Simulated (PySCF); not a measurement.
# Single-point calculation, with input and output: Na2

The run: single-point calculation of Na2. Method and program: RKS-pw91/crenbl (PySCF 2.14.0).

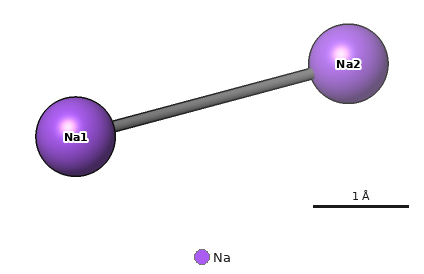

The structure (ball-and-stick view, seen at an oblique angle; atoms are numbered from 1 in the order of the input). Sticks mark near contacts. Bond lengths as drawn: Na–Na 3.15 Å.

### Input file
```python
from pyscf import gto, dft

mol = gto.M(
    atom='Na 0 0 0; Na 0 0 3.15',
    basis='crenbl',
    ecp={'Na': 'crenbl'},
    charge=0,
    spin=0,
    verbose=4,
)
mf = dft.RKS(mol, xc='pw91')
mf.kernel()
mf.mulliken_pop()
mf.dip_moment()
print('orbital energies (hartree):', mf.mo_energy[..., max(0, mol.nelec[1]-3):mol.nelec[0]+3].round(4))
```

Launched with:
```bash
OMP_NUM_THREADS=1 python input.py
```

### Output
```
PySCF version 2.14.0

[INPUT] verbose = 4
[INPUT] num. atoms = 2
[INPUT] num. electrons = 18
[INPUT] charge = 0
[INPUT] spin (= nelec alpha-beta = 2S) = 0
[INPUT] symmetry False subgroup None
[INPUT] Mole.unit = angstrom
[INPUT] Symbol           X                Y                Z      unit          X                Y                Z       unit  Magmom
[INPUT]  1 Na     0.000000000000   0.000000000000   0.000000000000 AA    0.000000000000   0.000000000000   0.000000000000 Bohr   0.0
[INPUT]  2 Na     0.000000000000   0.000000000000   3.150000000000 AA    0.000000000000   0.000000000000   5.952637292380 Bohr   0.0

nuclear repulsion = 13.6074139950857
number of shells = 20
number of NR pGTOs = 36
number of NR cGTOs = 36
basis = crenbl
ecp = {'Na': 'crenbl'}

******** <class 'pyscf.dft.rks.RKS'> ********
method = RKS
initial guess = minao
damping factor = 0
level_shift factor = 0
DIIS = <class 'pyscf.scf.diis.CDIIS'>
diis_start_cycle = 1
diis_space = 8
diis_damp = 0
SCF conv_tol = 1e-09
SCF conv_tol_grad = None
SCF max_cycles = 50
direct_scf = True
direct_scf_tol = 1e-13
XC library pyscf.dft.libxc version 7.0.0
    S. Lehtola, C. Steigemann, M. J.T. Oliveira, and M. A.L. Marques.,  SoftwareX 7, 1–5 (2018)
XC functionals = pw91
    J. P. Perdew. In P. Ziesche and H. Eschrig, editors, Proceedings of the 75. WE-Heraeus-Seminar and 21st Annual International Symposium on Electronic Structure of Solids, 11. Berlin, 1991. Akademie Verlag.
    J. P. Perdew, J. A. Chevary, S. H. Vosko, K. A. Jackson, M. R. Pederson, D. J. Singh, and C. Fiolhais.,  Phys. Rev. B 46, 6671 (1992)
    J. P. Perdew, J. A. Chevary, S. H. Vosko, K. A. Jackson, M. R. Pederson, D. J. Singh, and C. Fiolhais.,  Phys. Rev. B 48, 4978 (1993)
    J. P. Perdew. In P. Ziesche and H. Eschrig, editors, Proceedings of the 75. WE-Heraeus-Seminar and 21st Annual International Symposium on Electronic Structure of Solids, 11. Berlin, 1991. Akademie Verlag.
    J. P. Perdew, J. A. Chevary, S. H. Vosko, K. A. Jackson, M. R. Pederson, D. J. Singh, and C. Fiolhais.,  Phys. Rev. B 46, 6671 (1992)
    J. P. Perdew, J. A. Chevary, S. H. Vosko, K. A. Jackson, M. R. Pederson, D. J. Singh, and C. Fiolhais.,  Phys. Rev. B 48, 4978 (1993)
radial grids:
    Treutler-Ahlrichs [JCP 102, 346 (1995); DOI:10.1063/1.469408] (M4) radial grids

becke partition: Becke, JCP 88, 2547 (1988); DOI:10.1063/1.454033
pruning grids: <function nwchem_prune>
grids dens level: 3
symmetrized grids: False
atomic radii adjust function: <function treutler_atomic_radii_adjust>
small_rho_cutoff = 0
Set gradient conv threshold to 3.16228e-05
Initial guess from minao.
tot grids = 36200
init E= -91.1302970284526
  HOMO = -0.139047709434035  LUMO = -0.0817616166384327  gap/eV = 1.55883
cycle= 1 E= -95.651132101943  delta_E= -4.52  |g|= 0.106  |ddm|= 1.07
  HOMO = -0.114111235340956  LUMO = -0.0642661045460875  gap/eV = 1.35636
cycle= 2 E= -95.6516102078792  delta_E= -0.000478  |g|= 0.0816  |ddm|= 0.223
  HOMO = -0.117217017356139  LUMO = -0.066414862465674  gap/eV = 1.38240
cycle= 3 E= -95.652175554498  delta_E= -0.000565  |g|= 0.00832  |ddm|= 0.0369
  HOMO = -0.118386625276245  LUMO = -0.0671659713677975  gap/eV = 1.39378
cycle= 4 E= -95.6521817891205  delta_E= -6.23e-06  |g|= 0.00037  |ddm|= 0.00736
  HOMO = -0.11824537265912  LUMO = -0.0670671535262128  gap/eV = 1.39263
cycle= 5 E= -95.6521818194294  delta_E= -3.03e-08  |g|= 6.54e-06  |ddm|= 0.00103
  HOMO = -0.118247278452307  LUMO = -0.067068320536559  gap/eV = 1.39265
cycle= 6 E= -95.6521818194366  delta_E= -7.13e-12  |g|= 7.17e-08  |ddm|= 1.53e-05
  HOMO = -0.118247186194391  LUMO = -0.067068255067652  gap/eV = 1.39265
```

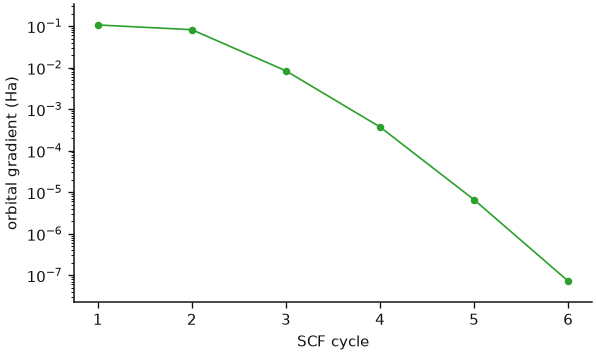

Convergence of the self-consistent field: orbital gradient against the SCF cycle. The residual falls at every step.

```
Extra cycle  E= -95.6521818194366  delta_E= -2.84e-14  |g|= 3.85e-08  |ddm|= 6.11e-07
converged SCF energy = -95.6521818194366
 ** Mulliken pop  **
pop of  0 Na 2s          -0.07760
pop of  0 Na 3s           1.16204
pop of  0 Na 4s           0.92106
pop of  0 Na 5s          -0.03682
pop of  0 Na 6s           0.51045
pop of  0 Na 7s           0.52119
pop of  0 Na 2px          0.05554
pop of  0 Na 2py          0.05554
pop of  0 Na 2pz          0.05552
pop of  0 Na 3px          0.49893
pop of  0 Na 3py          0.49893
pop of  0 Na 3pz          0.49879
pop of  0 Na 4px          0.95441
pop of  0 Na 4py          0.95441
pop of  0 Na 4pz          0.95418
pop of  0 Na 5px          0.49112
pop of  0 Na 5py          0.49112
pop of  0 Na 5pz          0.49119
pop of  1 Na 2s          -0.07760
pop of  1 Na 3s           1.16204
pop of  1 Na 4s           0.92106
pop of  1 Na 5s          -0.03682
pop of  1 Na 6s           0.51045
pop of  1 Na 7s           0.52119
pop of  1 Na 2px          0.05554
pop of  1 Na 2py          0.05554
pop of  1 Na 2pz          0.05552
pop of  1 Na 3px          0.49893
pop of  1 Na 3py          0.49893
pop of  1 Na 3pz          0.49879
pop of  1 Na 4px          0.95441
pop of  1 Na 4py          0.95441
pop of  1 Na 4pz          0.95418
pop of  1 Na 5px          0.49112
pop of  1 Na 5py          0.49112
pop of  1 Na 5pz          0.49119
 ** Mulliken atomic charges  **
charge of    0Na =     -0.00000
charge of    1Na =      0.00000
Dipole moment(X, Y, Z, Debye): -0.00000, -0.00000,  0.00000
orbital energies (hartree): [-1.0418 -1.0418 -0.1182 -0.0671  0.047   0.078 ]
```

### Summary

```csv
quantity,value
outcome,converged
SCF energy,−95.652182 hartree
dipole moment,0.00 D
hardware,"1 CPU thread, shared host"
wall time,0.92 s
```

Hardware used: one thread of Arm Neoverse V2. The machine was shared with other jobs.
